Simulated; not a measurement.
**Charge state 0 of P_B in BP (F-43m)**

Wanted: the geometry of P_B at charge 0 in BP (F-43m), and the states that it brings. We take a cell of 54 host atoms with 1 B taken out and 1 P put in.

Calculated with an electronic-structure code; plane-wave PAW DFT, r2SCAN and PBEsol; relaxation and single points of a defect supercell.

## (1) Starting point

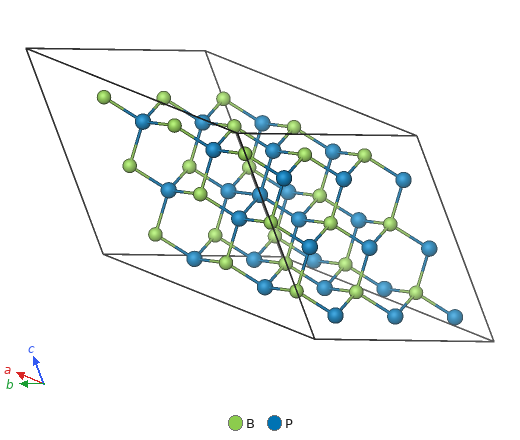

Start, viewed from a free direction; boron green, phosphorus blue.

The cell holds 54 atoms: 26 B and 28 P. Its edges and angles: a = 9.623 Å, b = 9.623 Å, c = 9.623 Å, α = 60.0°, β = 60.0°, γ = 60.0°. It derives from BP (space group F-43m). Nearest the centre at fractional (0.667, 0.333, 0.667): P47 at 0.00 Å, P40 at 1.96 Å, P22 at 1.96 Å, P24 at 1.96 Å, P28 at 1.96 Å, B43 at 3.21 Å, B35 at 3.21 Å, B11 at 3.21 Å.

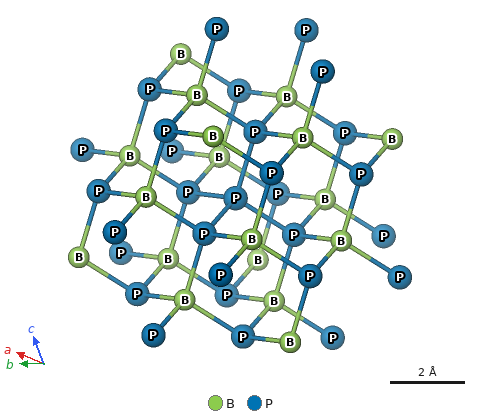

The atoms within 5 Å of the centre.

As a file:

```xyz
54
Lattice="0.0000 6.8048 6.8048 6.8048 0.0000 6.8048 6.8048 6.8048 0.0000" Properties=species:S:1:pos:R:3 pbc="T T T"
B     0.0000    0.0000    0.0000
P     3.4024    3.4024    3.4024
B     2.2683    2.2683    0.0000
P     5.6707    5.6707    3.4024
B     4.5365    4.5365    0.0000
P     7.9389    7.9389    3.4024
B     2.2683    0.0000    2.2683
P     5.6707    3.4024    5.6707
B     4.5365    2.2683    2.2683
P     7.9389    5.6707    5.6707
B     6.8048    4.5365    2.2683
P    10.2072    7.9389    5.6707
B     4.5365    0.0000    4.5365
P     7.9389    3.4024    7.9389
B     6.8048    2.2683    4.5365
P    10.2072    5.6707    7.9389
B     9.0731    4.5365    4.5365
P    12.4755    7.9389    7.9389
B     0.0000    2.2683    2.2683
P     3.4024    5.6707    5.6707
B     2.2683    4.5365    2.2683
P     5.6707    7.9389    5.6707
B     4.5365    6.8048    2.2683
P     7.9389   10.2072    5.6707
B     2.2683    2.2683    4.5365
P     5.6707    5.6707    7.9389
B     4.5365    4.5365    4.5365
P     7.9389    7.9389    7.9389
B     6.8048    6.8048    4.5365
P    10.2072   10.2072    7.9389
B     4.5365    2.2683    6.8048
P     7.9389    5.6707   10.2072
B     6.8048    4.5365    6.8048
P    10.2072    7.9389   10.2072
B     9.0731    6.8048    6.8048
P    12.4755   10.2072   10.2072
B     0.0000    4.5365    4.5365
P     3.4024    7.9389    7.9389
B     2.2683    6.8048    4.5365
P     5.6707   10.2072    7.9389
B     4.5365    9.0731    4.5365
P     7.9389   12.4755    7.9389
B     2.2683    4.5365    6.8048
P     5.6707    7.9389   10.2072
B     4.5365    6.8048    6.8048
P     7.9389   10.2072   10.2072
P     6.8048    9.0731    6.8048
P    10.2072   12.4755   10.2072
B     4.5365    4.5365    9.0731
P     7.9389    7.9389   12.4755
B     6.8048    6.8048    9.0731
P    10.2072   10.2072   12.4755
B     9.0731    9.0731    9.0731
P    12.4755   12.4755   12.4755
```

The host's dielectric constants go in as inputs: 9.31 for the electrons alone, 9.42 with the ions, computed on the host (DFPT, PBEsol, on the r2SCAN cell), and a cell off the functional's own equilibrium shifts the ionic part.

The cell's shortest repeat is 9.6 Å.

## (2) Geometry, r2SCAN

Random displacements of about 0.05 Å break the site symmetry at the start, so that the relaxation can reach a distorted minimum if there is one. Forces are taken on a 2×2×2 shifted mesh.

q0.relax/input.yaml reads:

```yaml
crystal:
  lattice:
    - [0.0, 2.26826757, 2.26826757]
    - [2.26826757, 0.0, 2.26826757]
    - [2.26826757, 2.26826757, 0.0]
  atoms:
    - { symbol: B, position: [0.0, 0.0, 0.0] }
    - { symbol: P, position: [0.75, 0.75, 0.75] }
  supercell: [3, 3, 3]
  defects: [{ substitution: { at: 46, symbol: P } }]
basis:
  ecutwfc: 500
  xc_grid: 2
hamiltonian:
  xc: r2scan
kpoints:
  mp_grid: { grid: [2, 2, 2], shift: [0.5, 0.5, 0.5] }
scf:
  occupations: { method: fixed }
  max_iter: 60
output:
  forces: true
  charged_corrections: { epsilon: 9.31, static_epsilon: 9.42 }
relax:
  f_tol: 0.02
  max_steps: 80
  random_displacement: { amplitude: 0.05, seed: 5102 }
checkpoint:
  write: "../q0.relax.run"
  compress: false
  write_wavefunctions: true
  write_every: 100000
```

Started as:

```console
dft run input.yaml --threads 4 --pin off --max-ram 7536MiB --backend cpu --events-out ev --progress --plain --runs-dir out
```

Numbers of over 12 decimals in the logs are rounded to 6 here.

The program printed:

```text
[... repeated set-up lines and file paths are left out, and long positions are rounded to six places ...]
Engine: dft, aarch64-unknown-linux-gnu
Pseudopotentials: kind: paw
Pseudopotential: B, paw, valence charge 3, recommended cutoff 500 eV (meta_gga), B.paw
Pseudopotential: P, paw, valence charge 5, recommended cutoff 500 eV (meta_gga), P.paw
Functional definition: r2SCAN
  parameter k0 = 0.174
  parameter k1 = 0.065
  parameter a1 = 4.9479
  exchange = r2scan_x(k0 = k0, k1 = k1, a1 = a1)
  correlation = r2scan_c
Crystal: 54 atoms, lattice volume = 630.197 Å³
Basis set: ecut = 500 eV, 16049 PW (Γ), exchange–correlation on 144×144×144 points (8 copies of the dense FFT grid, shifted against one another)
Bands: 163, of which v1, the nominal top of the filled ones, is band 109 counted from 1 (108 counted from 0)
Symmetry: 1 space group operations
k-points: 4 of 8 (time reversal used)
Non-local potential: B, projectors of the file, l = 0: 2, l = 1: 2, l = 2: 1
Non-local potential: P, projectors of the file, l = 0: 2, l = 1: 2, l = 2: 2
PAW form: soft (Blöchl's): semilocal exchange-correlation on the pseudo side does not see the compensation charge
PAW frozen core: B, regenerated for the run's functional (the file was generated under x = pbe(κ = 0.804, μ = 0.219515), c = pbe(β = 0.066725))
PAW frozen core: P, regenerated for the run's functional (the file was generated under x = pbe(κ = 0.804, μ = 0.219515), c = pbe(β = 0.066725))
PAW one-centre angular grid: B, 302 points (default); XC on 160 Gauss nodes
PAW one-centre angular grid: P, 302 points (default); XC on 160 Gauss nodes
Initial density: superposition of atomic densities (neutral atoms: chi_scale 0, normalization atom), corrected by the library's trained network
Initial wavefunctions: pseudopotential atomic-orbital guess
Functional: x = r2scan, c = r2scan; τ floored in thin density (d = 2e-4 eV/Å³)
SCF iter   1: F=—  HF=-25345.025333 eV  |F-HF|=—  |Δ(HF+E_count)|=         —  Δρ=5.78e-3  dr2=3.66e-1  dr2_τ=3.46e0  ethr=1.77e-3  ⟨swp⟩=6.8  Hψ=2485  notcnv=0  defer=207
preconditioner: auto → Resta (q_TF=auto, 2.286 Å⁻¹)  ε∞=4.6  [insulator: Δε(μ)=0.057 eV  Ē_g=11.472 eV  n_scr=136 (ndim 8)  ℏωp=21.8 eV  f_vac=0.000  ε∞_Penn≈4.6]
SCF iter   2: F=—  HF=-25345.918129 eV  |F-HF|=—  |Δ(HF+E_count)|=   8.93e-1  Δρ=3.72e-3  dr2=6.99e-2  dr2_τ=1.55e-3  ethr=1.68e-4  ⟨swp⟩=3.2  Hψ=1144  notcnv=0  defer=208
SCF iter   3: F=—  HF=-25345.910033 eV  |F-HF|=—  |Δ(HF+E_count)|=   8.10e-3  Δρ=8.67e-4  dr2=6.28e-3  dr2_τ=5.57e-4  ethr=3.21e-5  ⟨swp⟩=3.2  Hψ=849  notcnv=0  defer=208
SCF iter   4: F=—  HF=-25345.909808 eV  |F-HF|=—  |Δ(HF+E_count)|=   2.25e-4  Δρ=1.76e-4  dr2=2.64e-4  dr2_τ=4.63e-5  ethr=2.88e-6  ⟨swp⟩=3.0  Hψ=1102  notcnv=0  defer=208
SCF iter   5: F=—  HF=-25345.909849 eV  |F-HF|=—  |Δ(HF+E_count)|=   4.09e-5  Δρ=6.96e-5  dr2=4.20e-5  dr2_τ=2.58e-6  ethr=1.21e-7  ⟨swp⟩=3.0  Hψ=748  notcnv=0  defer=208
SCF iter   6: F=—  HF=-25345.909862 eV  |F-HF|=—  |Δ(HF+E_count)|=   1.27e-5  Δρ=3.30e-5  dr2=2.03e-5  dr2_τ=3.74e-7  ethr=4.59e-9  ⟨swp⟩=6.0  Hψ=2220  notcnv=0
SCF iter   7: F=-25345.909860 eV  HF=-25345.909860 eV  |F-HF|=4.03e-7  |Δ(HF+E_count)|=   1.26e-6  Δρ=8.75e-6  dr2=9.05e-7  dr2_τ=5.22e-8  ethr=4.59e-9  ⟨swp⟩=5.2  Hψ=1838  notcnv=0
SCF 1 converged in 7 iterations: F = -25345.909860 eV  dr2 = 9.05e-7
  greatest PAW one-centre occupation: 0.792 electrons in one spin orbital (limit 2), on the P atom at site 46 (counted from 0), in its partial waves of l = 0
relax step   1: F+E_penalty+E_count = -25345.90986004 eV  Δ(F+E_penalty+E_count) = +0.000e0 eV  max|allowed force component| = 3.768e0 eV/Å  Δτ_max = 0.0000 Å  (7 SCF iters, dr2 threshold 1.00e-5 eV, accepted)
[... the SCF cycles and remarks between the steps are left out from here to the last step ...]
relax step   2: F+E_penalty+E_count = -25348.79914654 eV  Δ(F+E_penalty+E_count) = -2.889e0 eV  max|allowed force component| = 1.083e0 eV/Å  Δτ_max = 0.1969 Å  (6 SCF iters, dr2 threshold 1.00e-4 eV, accepted)
relax step   3: F+E_penalty+E_count = -25349.08011684 eV  Δ(F+E_penalty+E_count) = -2.810e-1 eV  max|allowed force component| = 1.333e0 eV/Å  Δτ_max = 0.2000 Å  (5 SCF iters, dr2 threshold 7.33e-5 eV, accepted)
relax step   4: F+E_penalty+E_count = -25349.22011562 eV  Δ(F+E_penalty+E_count) = -1.400e-1 eV  max|allowed force component| = 4.409e-1 eV/Å  Δτ_max = 0.1928 Å  (5 SCF iters, dr2 threshold 1.00e-4 eV, accepted)
relax step   5: F+E_penalty+E_count = -25349.24423558 eV  Δ(F+E_penalty+E_count) = -2.412e-2 eV  max|allowed force component| = 5.908e-2 eV/Å  Δτ_max = 0.0327 Å  (4 SCF iters, dr2 threshold 2.13e-5 eV, accepted)
SCF iter   1: F=—  HF=-25349.244817 eV  |F-HF|=—  |Δ(HF+E_count)|=         —  Δρ=1.79e-4  dr2=1.58e-4  dr2_τ=8.13e-5  ethr=6.32e-7  ⟨swp⟩=5.0  Hψ=1317  notcnv=0  defer=208
SCF iter   2: F=—  HF=-25349.244867 eV  |F-HF|=—  |Δ(HF+E_count)|=   4.98e-5  Δρ=1.00e-4  dr2=3.75e-5  dr2_τ=4.70e-7  ethr=7.26e-8  ⟨swp⟩=2.0  Hψ=857  notcnv=0  defer=208
SCF iter   3: F=—  HF=-25349.244652 eV  |F-HF|=—  |Δ(HF+E_count)|=   2.15e-4  Δρ=1.87e-5  dr2=2.29e-6  dr2_τ=1.02e-7  ethr=1.72e-8  ⟨swp⟩=2.0  Hψ=714  notcnv=0  defer=208
SCF iter   4: F=—  HF=-25349.244652 eV  |F-HF|=—  |Δ(HF+E_count)|=   2.82e-7  Δρ=3.66e-6  dr2=1.22e-7  dr2_τ=4.80e-9  ethr=1.05e-9  ⟨swp⟩=3.0  Hψ=851  notcnv=0  defer=208
SCF iter   5: F=-25349.244652 eV  HF=-25349.244652 eV  |F-HF|=1.01e-9  |Δ(HF+E_count)|=   2.36e-8  Δρ=1.25e-6  dr2=1.03e-8  dr2_τ=3.12e-10  ethr=4.59e-11  ⟨swp⟩=5.0  Hψ=1899  notcnv=0
SCF 6 converged in 5 iterations: F = -25349.244652 eV  dr2 = 1.03e-8
relax step   6: F+E_penalty+E_count = -25349.24465250 eV  Δ(F+E_penalty+E_count) = -4.169e-4 eV  max|allowed force component| = 1.524e-2 eV/Å  Δτ_max = 0.0042 Å  (5 SCF iters, accepted)
NSCF: frozen V_eff on 4 k-points
the band table was solved once a step of the walk had ended and its energy, with any forces and stress, was formed, with the checks that follow a solve (3793 applications of the Hamiltonian). They found nothing against the state; [...]
iter 1 solved again at ethr=4.73e-12 eV; its pass at ethr=3.10e-3 eV (dr2=1.03e-8 eV) is discarded
SCF iter   1: F=—  HF=-25349.244652 eV  |F-HF|=—  |Δ(HF+E_count)|=         —  Δρ=1.25e-6  dr2=1.03e-8  dr2_τ=3.13e-10  ethr=4.73e-12  ⟨swp⟩=1.0  Hψ=1820  notcnv=0
SCF iter   2: F=-25349.244652 eV  HF=-25349.244652 eV  |F-HF|=1.95e-9  |Δ(HF+E_count)|=   2.43e-9  Δρ=7.54e-7  dr2=2.62e-9  dr2_τ=6.27e-11  ethr=4.72e-12  ⟨swp⟩=3.2  Hψ=1276  notcnv=0
SCF 7 converged in 2 iterations: F = -25349.244652 eV  dr2 = 2.62e-9
NSCF: frozen V_eff on 4 k-points
the band table was solved once a step of the walk had ended and its energy, with any forces and stress, was formed, with the checks that follow a solve (2426 applications of the Hamiltonian). They found nothing against the state; [...]
SCF converged after 2 iterations
Free energy (F): -25349.244652 eV
Harris-Foulkes:  -25349.244652 eV  (|F-HF|=1.95e-9)
Internal energy: -25349.244652 eV  (E = F + TS)
E sigma→0 (E₀):  -25349.244652 eV
Fermi energy:    10.786485 eV
--- Per-component energies (eV) ---
  E_band       = 549.794114
  E_kinetic    = 3317.359401
  E_local      = -1795.959372  (includes V_loc(G=0)·N_el)
  E_nonlocal   = 1216.362313
  E_hartree    = 460.544311
  E_xc         = -2491.934522
  E_vxc        = -2951.869695  (∫ρ·V_xc dr)
  E_paw        = -18203.658337  (= ΣΔE_a)
  E_vpaw       = -292.165767  (= ΣTr[D̂ρ^β])
  E_aug_tail   = -0.000025  (compensation charges beyond the density's cutoff)
  E_vtau       = 134.978607  (kinetic-family band-sum trace: ∫τ·v_τ [+ j·A + Jᵃ·Aᵃ] dr)
  E_ewald      = -7848.935347
  E_core_change = -3.023074  (= ΣΔE_core)
  E_smearing   = -0.000000  (= −TS)
  E_closure    = -0.000000  (closes the sum)
  Σ components = -25349.244652   (vs F -25349.244652, Δ=0.00e0)
--- Forces (eV/Å), atoms counted from 1 ---
  atom   1  B     -0.00086598    -0.00005398    -0.00241826
  atom   2  P      0.00075756     0.00115480    -0.00437622
  [... 8 atoms left out ...]
  atom  11  B      0.00084301    -0.00074571     0.00035108
  [... 10 atoms left out ...]
  atom  22  P      0.01006928     0.01356762     0.01241672
  [... 1 atom left out ...]
  atom  24  P      0.00241457    -0.00774366     0.00111203
  atom  25  B     -0.00149360     0.00152390     0.00335768
  [... 2 atoms left out ...]
  atom  28  P      0.00133502     0.00150984    -0.00365564
  [... 8 atoms left out ...]
  atom  37  B     -0.00034734     0.00165995    -0.00274197
  [... 2 atoms left out ...]
  atom  40  P     -0.00465630    -0.00270959     0.00053955
  [... 2 atoms left out ...]
  atom  43  B     -0.00002495    -0.00054864     0.00204384
  [... 3 atoms left out ...]
  atom  47  P     -0.01523091    -0.00471543    -0.01106707
  [... 5 atoms left out ...]
  atom  53  B     -0.00098083    -0.00026238    -0.00067832
  [... 1 atom left out ...]
  max |Σ_I F_I| component: 7.71e-4 eV/Å
--- Band table (eV) ---
  k-point 0: bands = ["-7.0482", "-6.0247", "-5.4986", "-5.2142", [... 155 left out ...] "15.6809", "15.8147", "15.8150", "16.7678"]
  k-point 1: bands = ["-6.8120", "-6.2526", "-5.9021", "-5.5215", [... 155 left out ...] "15.7347", "15.8165", "15.8670", "15.9291"]
  [... further k-points left out ...]
--- Relaxed structure (6 steps of the walk, 6 accepted, 0 SCFs on fresh bases) ---
  F+E_penalty+E_count = -25349.24465250 eV   max|allowed force component| = 1.524e-2 eV/Å
  atoms:
    - { symbol: B, position: [0.000636, -0.000989, 0.000158] }
    - { symbol: P, position: [0.250911, 0.249308, 0.250435] }
    [... 8 atoms left out ...]
    - { symbol: B, position: [0.002581, 0.333514, 0.667426] }
    [... 10 atoms left out ...]
    - { symbol: P, position: [0.577662, 0.243347, 0.577218] }
    [... 1 atom left out ...]
    - { symbol: P, position: [0.572720, 0.238259, 0.945906] }
    - { symbol: B, position: [0.329767, 0.333560, 0.002707] }
    [... 2 atoms left out ...]
    - { symbol: P, position: [0.572675, 0.612076, 0.572142] }
    [... 8 atoms left out ...]
    - { symbol: B, position: [0.667955, -0.004604, 0.002684] }
    [... 2 atoms left out ...]
    - { symbol: P, position: [0.946222, 0.238364, 0.572294] }
    [... 2 atoms left out ...]
    - { symbol: B, position: [0.667864, 0.333499, 0.002149] }
    [... 3 atoms left out ...]
    - { symbol: P, position: [0.669783, 0.335663, 0.669451] }
    [... 5 atoms left out ...]
    - { symbol: B, position: [0.667866, 0.668270, 0.667397] }
    [... 1 atom left out ...]
```

It took 2.9 min on 4 threads of Arm Neoverse V1, shared host; peak memory 3 GiB; 11 min of CPU time.

The steps of the relaxation:

```tsv
step	energy less that of the first step (eV)	largest force component (eV/Å)
1	0.0000	3.7684
2	-2.8893	1.0830
3	-3.1703	1.3330
4	-3.3103	0.4409
5	-3.3344	0.0591
6	-3.3348	0.0152
```

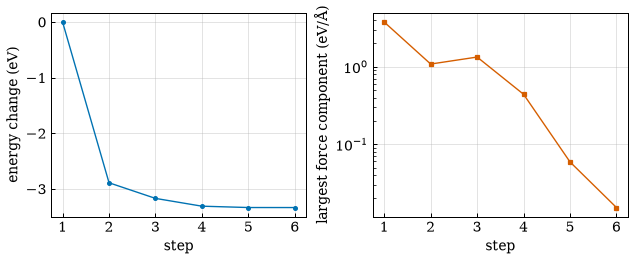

Energy and largest force along the relaxation.

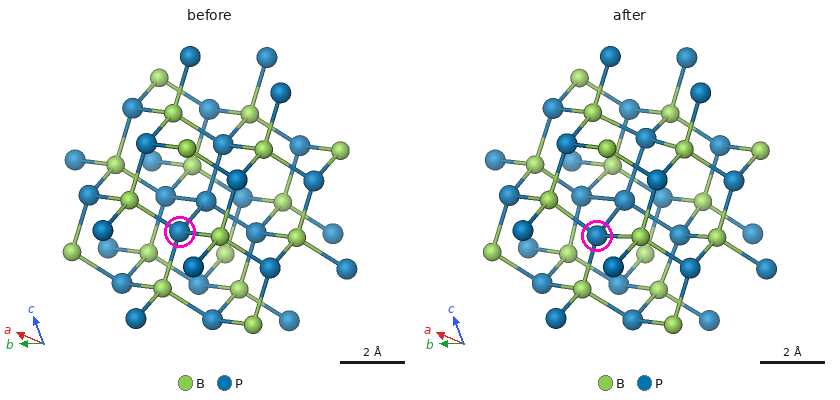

Before and after: the atoms that start within 5 Å of the centre. P28, which moves most, is ringed if it is among them.

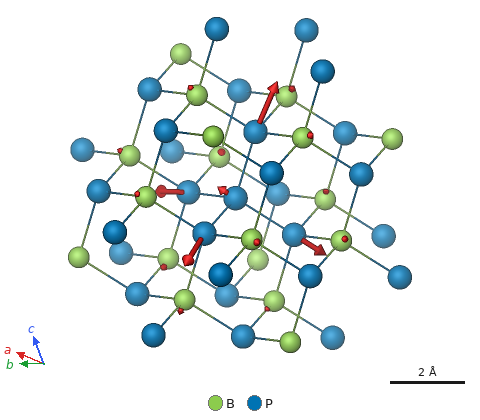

Displacements in the relaxation from the typed sites near the centre, exaggerated, the mean shift taken out; the longest in the cell stands for 0.23 Å.

The atoms that moved most (Å, from the sites as typed, ahead of the random displacement, the mean shift of all atoms taken out):

```tsv
atom	dx	dy	dz	length
P28	0.121	-0.154	0.122	0.231
P24	0.121	0.122	-0.153	0.230
P40	-0.152	0.121	0.121	0.229
P22	-0.085	-0.085	-0.085	0.147
P47	0.037	0.035	0.036	0.062
B51	-0.011	-0.024	0.022	0.034
B37	-0.011	0.022	-0.024	0.034
B35	0.022	-0.024	-0.011	0.034
```

The largest force component ends at 0.0152 eV/Å, within the tolerance of 0.02 eV/Å. The energy fell by 3.33 eV, counted from the randomly displaced start.

Neighbours of P47 at the end:

```tsv
atom	distance (Å)
P28	2.174
P40	2.174
P24	2.174
P22	2.174
B53	3.182
B43	3.182
B11	3.183
B35	3.240
B25	3.240
B51	3.241
B9	3.241
B37	3.241
B5	3.242
B29	3.271
B45	3.272
B41	3.272
```

[end of part 1 of 2]

[Logs are printed without paths, hosts, clocks, repeated set-up lines and the standing remarks that a program may print on its own settings, such as how far it seeks lower states.]

[Hosts, paths, dates, database ids (printed as entryN), source tags and the programs' standing remarks are cut or masked in the printed files.]

[A defect's name tells the site on which it was built; relaxed atoms can leave that site.]

[For some hosts the program warned that the k-mesh of the response run may be too coarse for force constants and the static dielectric constant; such warnings are not shown here.]
